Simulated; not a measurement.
# Al2Ga4BP8: geometry relaxation (part 1 of 3)

Al2Ga4BP8 (defect cell, 15 atoms in the cell), computed with DFT PBE, scalar-relativistic, plane waves, PAW, no spin polarisation.

The structure derives from a Materials Project entry. It belongs to a series of runs on one base structure; here: B after trading places with the vacancy, charge +0, atoms relaxed. Figures and captions count atoms from 1; the log counts them from 0 in places.

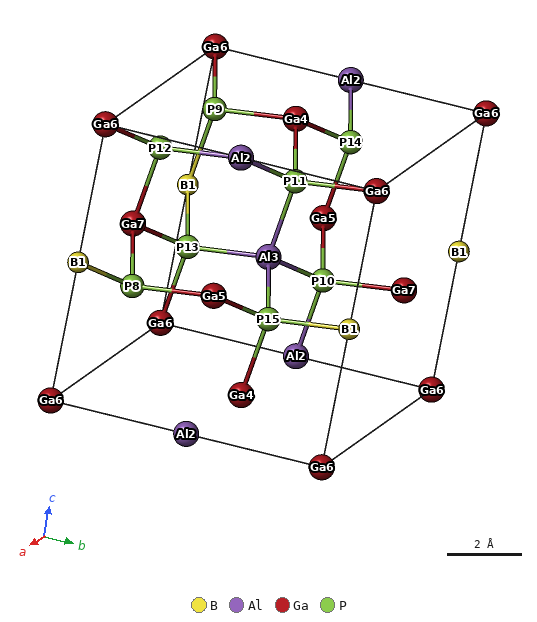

Fig. 1: The input geometry (ball-and-stick view of the cell of the calculation, seen slightly off an axis; atoms are numbered from 1 in the order of the input). An atom can appear more than once, as a periodic image.

### Summary

- outcome: converged
- electrons treated: 101
- free energy: −22411.5706 eV
- Fermi energy: 4.729 eV
- gap on the k-point mesh: none (metallic)
- final volume: 334.07 Å³
- largest force (length of the vector) at the end: 0.011 eV/Å
- hardware: 4 threads of AMD EPYC (Zen 3), 32 GiB of memory available, shared host
- wall time: 53 s (CPU time 3.3 min)
- peak memory: 0.89 GiB

### Input file
```yaml
crystal:
  lattice:
    - [3.896075142, -3.896075142, 5.5019999428]
    - [-3.896075142, -3.896075142, -5.5019999428]
    - [3.896075142, 3.896075142, -5.5019999428]
  atoms:
    - { symbol: B, position: [0.0, 0.0, -0.5] }
    - { symbol: Al, position: [0.0, 0.5, 0.0] }
    - { symbol: Al, position: [0.5, 0.5, 0.5] }
    - { symbol: Ga, position: [0.5, 0.5, 0.0] }
    - { symbol: Ga, position: [0.0, 0.5, 0.5] }
    - { symbol: Ga, position: [0.0, 0.0, 0.0] }
    - { symbol: Ga, position: [0.5, 0.0, 0.5] }
    - { symbol: P, position: [0.75, 0.1244217228, 0.3744217228] }
    - { symbol: P, position: [0.25, 0.1244217228, 0.8744217228] }
    - { symbol: P, position: [0.25, 0.6244217228, 0.3744217228] }
    - { symbol: P, position: [0.75, 0.6244217228, 0.8744217228] }
    - { symbol: P, position: [0.75, 0.1255782772, 0.8755782772] }
    - { symbol: P, position: [0.25, 0.1255782772, 0.3755782772] }
    - { symbol: P, position: [0.25, 0.6255782772, 0.8755782772] }
    - { symbol: P, position: [0.75, 0.6255782772, 0.3755782772] }
basis:
  ecutwfc: 420
  xc_grid: 2
kpoints:
  mp_grid: { grid: [3, 3, 3], shift: [0.0, 0.0, 0.0] }
hamiltonian:
  xc: pbe
scf:
  occupations: { method: gaussian, width: 0.02 }
output:
  forces: true
  stress: false
  eigenvalues: true
  write_density: true
  write_potential: true
  elf: true
  volumetric_format: npy
relax:
  adjacent_minimum: "off"
  f_tol: 0.02
  max_steps: 60
```

Run as:
```bash
dft run input.yaml --threads 4 --pin off --max-ram 10240MiB --backend cpu --events-out ev --progress --plain --runs-dir out
```

### Log
```
Engine: dft, x86_64-unknown-linux-gnu
Pseudopotentials: kind: paw
Pseudopotential: B, paw, valence charge 3, recommended cutoff 420 eV (normal), B.paw
Pseudopotential: Al, paw, valence charge 3, recommended cutoff 420 eV (normal), Al.paw
Pseudopotential: Ga, paw, valence charge 13, recommended cutoff 420 eV (normal), Ga.paw
Pseudopotential: P, paw, valence charge 5, recommended cutoff 420 eV (normal), P.paw
Functional definition: PBE
  parameter kappa = 0.804
  parameter beta = 0.06672455060314922
  exchange = pbe_x(kappa = kappa, mu = beta*pi^2/3)
  correlation = pbe_c(beta = beta)
Crystal: 15 atoms, lattice volume = 334.068 Å³
Basis set: ecut = 420 eV, 6463 PW (Γ), exchange–correlation on 108×108×108 points (8 copies of the dense FFT grid, shifted against one another)
Bands: 66, of which v1, the nominal top of the filled ones, is band 51 counted from 1 (50 counted from 0)
Symmetry: 4 space group operations
Space group: Imm2 (ITA 44), of the structure as read, at distance tolerance 6.9e-5 Å
k-points: 8 of 27 (time reversal used)
Non-local potential: B, projectors of the file, l = 0: 2, l = 1: 2, l = 2: 1
Non-local potential: Al, projectors of the file, l = 0: 2, l = 1: 2, l = 2: 1
Non-local potential: Ga, projectors of the file, l = 0: 2, l = 1: 2, l = 2: 3, l = 3: 1
Non-local potential: P, projectors of the file, l = 0: 2, l = 1: 2, l = 2: 2
PAW form: soft (Blöchl's): semilocal exchange-correlation on the pseudo side does not see the compensation charge
PAW one-centre angular grid: B, 110 points (default); XC on 64 Gauss nodes
PAW one-centre angular grid: Al, 110 points (default); XC on 64 Gauss nodes
PAW one-centre angular grid: Ga, 590 points (default); XC on 64 Gauss nodes
PAW one-centre angular grid: P, 110 points (default); XC on 64 Gauss nodes
Initial density: superposition of atomic densities (neutral atoms: chi_scale 0, normalization atom), corrected by the library's trained network
Initial wavefunctions: pseudopotential atomic-orbital guess
Functional: x = pbe(κ = 0.804, μ = 0.2195149727645171), c = pbe(β = 0.06672455060314922)
SCF iter   1: F=—  HF=-22409.267474 eV  |F-HF|=—  |Δ(HF+E_count)|=         —  Δρ=2.28e-3  dr2=3.81e-2  ethr=1.77e-3  ⟨swp⟩=8.1  Hψ=2413  notcnv=0  defer=29
preconditioner: auto → Resta (q_TF=auto, 2.235 Å⁻¹)  ε∞=4.0  [insulator: Δε(μ)=0.044 eV  Ē_g=11.857 eV  σ=0.020 eV  W_gap=0.84  n_scr=58 (ndim 8)  ℏωp=20.4 eV  f_vac=0.002  D(μ)=5.56/eV (n_scr^D=26)  ε∞_Penn≈4.0]
SCF iter   2: F=—  HF=-22409.252460 eV  |F-HF|=—  |Δ(HF+E_count)|=   1.50e-2  Δρ=1.22e-3  dr2=9.31e-3  ethr=3.78e-5  ⟨swp⟩=3.0  Hψ=1104  notcnv=0  defer=74
SCF iter   3: F=—  HF=-22409.251535 eV  |F-HF|=—  |Δ(HF+E_count)|=   9.25e-4  Δρ=6.82e-4  dr2=1.39e-3  ethr=9.22e-6  ⟨swp⟩=2.0  Hψ=908  notcnv=0  defer=74
SCF iter   4: F=—  HF=-22409.250575 eV  |F-HF|=—  |Δ(HF+E_count)|=   9.60e-4  Δρ=2.09e-4  dr2=2.30e-4  ethr=1.38e-6  ⟨swp⟩=2.0  Hψ=848  notcnv=0  defer=74
SCF iter   5: F=—  HF=-22409.250627 eV  |F-HF|=—  |Δ(HF+E_count)|=   5.18e-5  Δρ=7.33e-5  dr2=1.94e-5  ethr=2.28e-7  ⟨swp⟩=2.0  Hψ=858  notcnv=0  defer=74
SCF iter   6: F=-22409.250629 eV  HF=-22409.250628 eV  |F-HF|=8.25e-7  |Δ(HF+E_count)|=   9.96e-7  Δρ=1.64e-5  dr2=1.22e-6  ethr=9.90e-9  ⟨swp⟩=20.4  Hψ=5660  notcnv=0
SCF 1 converged in 6 iterations: F = -22409.250629 eV  dr2 = 1.22e-6
  greatest PAW one-centre occupation: 0.994 electrons in one spin orbital (limit 2), on the Ga atom at site 4 (counted from 0), in its partial waves of l = 2
relax step   1: F+E_penalty+E_count = -22409.25062858 eV  Δ(F+E_penalty+E_count) = +0.000e0 eV  max|allowed force component| = 1.598e0 eV/Å  Δτ_max = 0.0000 Å  (6 SCF iters, dr2 threshold 1.00e-5 eV, accepted)
Initial density: handed on by an earlier stage of this run
Initial wavefunctions: those handed on with the density
iter 1 solved again at ethr=3.19e-4 eV; its pass at ethr=3.10e-3 eV (dr2=3.22e-1 eV) is discarded
SCF iter   1: F=—  HF=-22410.295627 eV  |F-HF|=—  |Δ(HF+E_count)|=         —  Δρ=7.86e-3  dr2=3.33e-1  ethr=3.19e-4  ⟨swp⟩=2.0  Hψ=2125  notcnv=0  defer=75
preconditioner: auto → Resta (q_TF=auto, 2.235 Å⁻¹)  ε∞=4.0  [insulator: Δε(μ)=0.026 eV  Ē_g=11.874 eV  σ=0.020 eV  W_gap=0.54  n_scr=58 (ndim 8)  ℏωp=20.4 eV  f_vac=0.003  D(μ)=9.26/eV (n_scr^D=58)  ε∞_Penn≈4.0]
SCF iter   2: F=—  HF=-22410.241825 eV  |F-HF|=—  |Δ(HF+E_count)|=   5.38e-2  Δρ=3.65e-3  dr2=5.36e-2  ethr=3.19e-4  ⟨swp⟩=3.0  Hψ=684  notcnv=0  defer=75
SCF iter   3: F=—  HF=-22410.233012 eV  |F-HF|=—  |Δ(HF+E_count)|=   8.81e-3  Δρ=7.65e-4  dr2=2.39e-3  ethr=5.31e-5  ⟨swp⟩=3.0  Hψ=704  notcnv=0  defer=78
SCF iter   4: F=—  HF=-22410.232999 eV  |F-HF|=—  |Δ(HF+E_count)|=   1.31e-5  Δρ=1.38e-4  dr2=7.99e-5  ethr=2.36e-6  ⟨swp⟩=2.5  Hψ=871  notcnv=0  defer=80
SCF iter   5: F=—  HF=-22410.233037 eV  |F-HF|=—  |Δ(HF+E_count)|=   3.81e-5  Δρ=1.02e-4  dr2=2.41e-5  ethr=7.91e-8  ⟨swp⟩=2.1  Hψ=852  notcnv=0  defer=80
SCF iter   6: F=-22410.233021 eV  HF=-22410.233020 eV  |F-HF|=1.67e-6  |Δ(HF+E_count)|=   1.79e-5  Δρ=2.71e-5  dr2=2.59e-6  ethr=2.38e-8  ⟨swp⟩=21.4  Hψ=5796  notcnv=0
SCF 2 converged in 6 iterations: F = -22410.233021 eV  dr2 = 2.59e-6
  greatest PAW one-centre occupation: 0.994 electrons in one spin orbital (limit 2), on the Ga atom at site 5 (counted from 0), in its partial waves of l = 2
relax step   2: F+E_penalty+E_count = -22410.23302118 eV  Δ(F+E_penalty+E_count) = -9.824e-1 eV  max|allowed force component| = 7.984e-1 eV/Å  Δτ_max = 0.1948 Å  (6 SCF iters, dr2 threshold 1.00e-4 eV, accepted)
SCF iter   1: F=—  HF=-22410.597401 eV  |F-HF|=—  |Δ(HF+E_count)|=         —  Δρ=9.31e-3  dr2=4.95e-1  ethr=2.78e-3  ⟨swp⟩=5.1  Hψ=1390  notcnv=0  defer=69
preconditioner: auto → LDOS  [insulator: Δε(μ)=0.163 eV  Ē_g=11.884 eV  σ=0.020 eV  W_gap=0.71  n_scr=58 (ndim 8)  ℏωp=20.4 eV  f_vac=0.010  D(μ)=4.06/eV (n_scr^D=14)  ε∞_Penn≈4.0  β→1.0]
SCF iter   2: F=—  HF=-22410.614424 eV  |F-HF|=—  |Δ(HF+E_count)|=   1.70e-2  Δρ=6.64e-3  dr2=5.43e-1  ethr=4.90e-4  ⟨swp⟩=4.6  Hψ=1046  notcnv=0  defer=66
SCF iter   3: F=—  HF=-22410.499641 eV  |F-HF|=—  |Δ(HF+E_count)|=   1.15e-1  Δρ=1.49e-3  dr2=2.07e-2  ethr=4.90e-4  ⟨swp⟩=3.0  Hψ=755  notcnv=0  defer=66
SCF iter   4: F=—  HF=-22410.496090 eV  |F-HF|=—  |Δ(HF+E_count)|=   3.55e-3  Δρ=5.13e-4  dr2=2.74e-3  ethr=2.05e-5  ⟨swp⟩=3.2  Hψ=860  notcnv=0  defer=66
SCF iter   5: F=—  HF=-22410.495636 eV  |F-HF|=—  |Δ(HF+E_count)|=   4.54e-4  Δρ=2.22e-4  dr2=4.65e-4  ethr=2.71e-6  ⟨swp⟩=2.1  Hψ=634  notcnv=0  defer=66
SCF iter   6: F=—  HF=-22410.495573 eV  |F-HF|=—  |Δ(HF+E_count)|=   6.29e-5  Δρ=9.31e-5  dr2=5.44e-5  ethr=4.61e-7  ⟨swp⟩=2.1  Hψ=627  notcnv=0  defer=66
SCF iter   7: F=-22410.495565 eV  HF=-22410.495568 eV  |F-HF|=3.07e-6  |Δ(HF+E_count)|=   4.39e-6  Δρ=3.49e-5  dr2=7.16e-6  ethr=3.94e-8  ⟨swp⟩=23.0  Hψ=5812  notcnv=0
SCF 3 converged in 7 iterations: F = -22410.495565 eV  dr2 = 7.16e-6
  greatest PAW one-centre occupation: 0.994 electrons in one spin orbital (limit 2), on the Ga atom at site 6 (counted from 0), in its partial waves of l = 2
relax step   3: F+E_penalty+E_count = -22410.49556522 eV  Δ(F+E_penalty+E_count) = -2.625e-1 eV  max|allowed force component| = 4.384e-1 eV/Å  Δτ_max = 0.1998 Å  (7 SCF iters, dr2 threshold 3.98e-5 eV, accepted)
iter 1 solved again at ethr=2.13e-4 eV; its pass at ethr=3.10e-3 eV (dr2=2.15e-1 eV) is discarded
SCF iter   1: F=—  HF=-22410.801522 eV  |F-HF|=—  |Δ(HF+E_count)|=         —  Δρ=8.32e-3  dr2=2.12e-1  ethr=2.13e-4  ⟨swp⟩=1.9  Hψ=2042  notcnv=0  defer=66
preconditioner: auto → LDOS  [insulator: Δε(μ)=0.079 eV  Ē_g=11.913 eV  σ=0.020 eV  W_gap=0.94  n_scr=58 (ndim 8)  ℏωp=20.4 eV  f_vac=0.017  D(μ)=5.41/eV (n_scr^D=26)  ε∞_Penn≈3.9  β→1.0]
SCF iter   2: F=—  HF=-22410.793066 eV  |F-HF|=—  |Δ(HF+E_count)|=   8.46e-3  Δρ=3.76e-3  dr2=1.31e-1  ethr=2.10e-4  ⟨swp⟩=3.6  Hψ=1126  notcnv=0  defer=66
SCF iter   3: F=—  HF=-22410.770348 eV  |F-HF|=—  |Δ(HF+E_count)|=   2.27e-2  Δρ=1.58e-3  dr2=2.99e-2  ethr=1.30e-4  ⟨swp⟩=3.6  Hψ=813  notcnv=0  defer=66
SCF iter   4: F=—  HF=-22410.764665 eV  |F-HF|=—  |Δ(HF+E_count)|=   5.68e-3  Δρ=6.29e-4  dr2=3.97e-3  ethr=2.96e-5  ⟨swp⟩=3.0  Hψ=765  notcnv=0  defer=66
SCF iter   5: F=—  HF=-22410.764001 eV  |F-HF|=—  |Δ(HF+E_count)|=   6.64e-4  Δρ=3.11e-4  dr2=9.26e-4  ethr=3.93e-6  ⟨swp⟩=2.0  Hψ=591  notcnv=0  defer=66
SCF iter   6: F=—  HF=-22410.763822 eV  |F-HF|=—  |Δ(HF+E_count)|=   1.78e-4  Δρ=1.08e-4  dr2=1.06e-4  ethr=9.17e-7  ⟨swp⟩=2.0  Hψ=646  notcnv=0  defer=66
SCF iter   7: F=-22410.763791 eV  HF=-22410.763801 eV  |F-HF|=1.00e-5  |Δ(HF+E_count)|=   2.14e-5  Δρ=3.68e-5  dr2=1.47e-5  ethr=4.75e-8  ⟨swp⟩=21.2  Hψ=5569  notcnv=0
SCF 4 converged in 7 iterations: F = -22410.763791 eV  dr2 = 1.47e-5
  Residual-converged pass: ⟨swp⟩=1.1  Hψ=561  notcnv=0  max |occ|·‖R‖ = 7.0e-9 eV (tolerance 1.0e-8 eV)  dr2=1.47e-5  dr2_onsite=2.13e-7  max |Δocc| = 1.5e-12
  greatest PAW one-centre occupation: 0.994 electrons in one spin orbital (limit 2), on the Ga atom at site 3 (counted from 0), in its partial waves of l = 2
relax step   4: F+E_penalty+E_count = -22410.76379105 eV  Δ(F+E_penalty+E_count) = -2.682e-1 eV  max|allowed force component| = 6.736e-1 eV/Å  Δτ_max = 0.1624 Å  (7 SCF iters, dr2 threshold 4.80e-5 eV, accepted)
SCF iter   1: F=—  HF=-22411.306588 eV  |F-HF|=—  |Δ(HF+E_count)|=         —  Δρ=5.88e-3  dr2=1.14e-1  ethr=1.94e-3  ⟨swp⟩=6.1  Hψ=1581  notcnv=0  defer=26
preconditioner: auto → LDOS  [insulator: Δε(μ)=0.068 eV  Ē_g=11.952 eV  σ=0.020 eV  W_gap=0.56  n_scr=58 (ndim 8)  ℏωp=20.4 eV  f_vac=0.024  D(μ)=16.51/eV (n_scr^D=168)  ε∞_Penn≈3.9  β→1.0]
SCF iter   2: F=—  HF=-22411.296924 eV  |F-HF|=—  |Δ(HF+E_count)|=   9.66e-3  Δρ=2.40e-3  dr2=4.78e-2  ethr=1.13e-4  ⟨swp⟩=3.4  Hψ=992  notcnv=0  defer=74
SCF iter   3: F=—  HF=-22411.289830 eV  |F-HF|=—  |Δ(HF+E_count)|=   7.09e-3  Δρ=1.24e-3  dr2=2.04e-2  ethr=4.74e-5  ⟨swp⟩=3.0  Hψ=764  notcnv=0  defer=74
SCF iter   4: F=—  HF=-22411.287454 eV  |F-HF|=—  |Δ(HF+E_count)|=   2.38e-3  Δρ=8.79e-4  dr2=8.89e-3  ethr=2.02e-5  ⟨swp⟩=2.2  Hψ=623  notcnv=0  defer=74
SCF iter   5: F=—  HF=-22411.286145 eV  |F-HF|=—  |Δ(HF+E_count)|=   1.31e-3  Δρ=5.36e-4  dr2=4.05e-3  ethr=8.80e-6  ⟨swp⟩=2.0  Hψ=672  notcnv=0  defer=74
SCF iter   6: F=—  HF=-22411.285288 eV  |F-HF|=—  |Δ(HF+E_count)|=   8.57e-4  Δρ=2.80e-4  dr2=7.47e-4  ethr=4.01e-6  ⟨swp⟩=2.5  Hψ=749  notcnv=0  defer=74
SCF iter   7: F=—  HF=-22411.285220 eV  |F-HF|=—  |Δ(HF+E_count)|=   6.78e-5  Δρ=1.95e-4  dr2=3.40e-4  ethr=7.39e-7  ⟨swp⟩=2.6  Hψ=863  notcnv=0  defer=74
SCF iter   8: F=—  HF=-22411.285189 eV  |F-HF|=—  |Δ(HF+E_count)|=   3.08e-5  Δρ=1.38e-4  dr2=1.75e-4  ethr=3.37e-7  ⟨swp⟩=2.0  Hψ=614  notcnv=0  defer=74
SCF iter   9: F=-22411.285098 eV  HF=-22411.285164 eV  |F-HF|=6.56e-5  |Δ(HF+E_count)|=   2.55e-5  Δρ=8.72e-5  dr2=7.83e-5  ethr=9.90e-8  ⟨swp⟩=19.5  Hψ=5446  notcnv=0
SCF 5 converged in 9 iterations: F = -22411.285098 eV  dr2 = 7.83e-5
relax step   5: F+E_penalty+E_count = -22411.28509816 eV  Δ(F+E_penalty+E_count) = -5.213e-1 eV  max|allowed force component| = 1.139e0 eV/Å  Δτ_max = 0.1983 Å  (9 SCF iters, dr2 threshold 1.00e-4 eV, accepted)
SCF iter   1: F=—  HF=-22411.544213 eV  |F-HF|=—  |Δ(HF+E_count)|=         —  Δρ=4.50e-3  dr2=6.33e-2  ethr=6.53e-4  ⟨swp⟩=5.5  Hψ=1447  notcnv=0  defer=73
preconditioner: auto → LDOS  [insulator: Δε(μ)=0.039 eV  Ē_g=12.009 eV  σ=0.020 eV  W_gap=0.70  n_scr=58 (ndim 8)  ℏωp=20.4 eV  f_vac=0.028  D(μ)=16.47/eV (n_scr^D=168)  ε∞_Penn≈3.9  β→1.0]
SCF iter   2: F=—  HF=-22411.539389 eV  |F-HF|=—  |Δ(HF+E_count)|=   4.82e-3  Δρ=1.80e-3  dr2=2.11e-2  ethr=6.26e-5  ⟨swp⟩=3.6  Hψ=985  notcnv=0  defer=73
SCF iter   3: F=—  HF=-22411.535779 eV  |F-HF|=—  |Δ(HF+E_count)|=   3.61e-3  Δρ=8.44e-4  dr2=6.20e-3  ethr=2.09e-5  ⟨swp⟩=3.0  Hψ=828  notcnv=0  defer=73
SCF iter   4: F=—  HF=-22411.535084 eV  |F-HF|=—  |Δ(HF+E_count)|=   6.95e-4  Δρ=5.16e-4  dr2=2.86e-3  ethr=6.14e-6  ⟨swp⟩=2.2  Hψ=616  notcnv=0  defer=73
SCF iter   5: F=—  HF=-22411.534813 eV  |F-HF|=—  |Δ(HF+E_count)|=   2.71e-4  Δρ=4.09e-4  dr2=1.13e-3  ethr=2.83e-6  ⟨swp⟩=2.0  Hψ=871  notcnv=0  defer=73
SCF iter   6: F=—  HF=-22411.534427 eV  |F-HF|=—  |Δ(HF+E_count)|=   3.86e-4  Δρ=1.45e-4  dr2=1.83e-4  ethr=1.12e-6  ⟨swp⟩=2.0  Hψ=857  notcnv=0  defer=73
SCF iter   7: F=-22411.534375 eV  HF=-22411.534398 eV  |F-HF|=2.31e-5  |Δ(HF+E_count)|=   2.84e-5  Δρ=7.41e-5  dr2=3.62e-5  ethr=9.90e-8  ⟨swp⟩=21.9  Hψ=5604  notcnv=0
SCF 6 converged in 7 iterations: F = -22411.534375 eV  dr2 = 3.62e-5
relax step   6: F+E_penalty+E_count = -22411.53437517 eV  Δ(F+E_penalty+E_count) = -2.493e-1 eV  max|allowed force component| = 5.385e-1 eV/Å  Δτ_max = 0.1389 Å  (7 SCF iters, dr2 threshold 1.00e-4 eV, accepted)
```
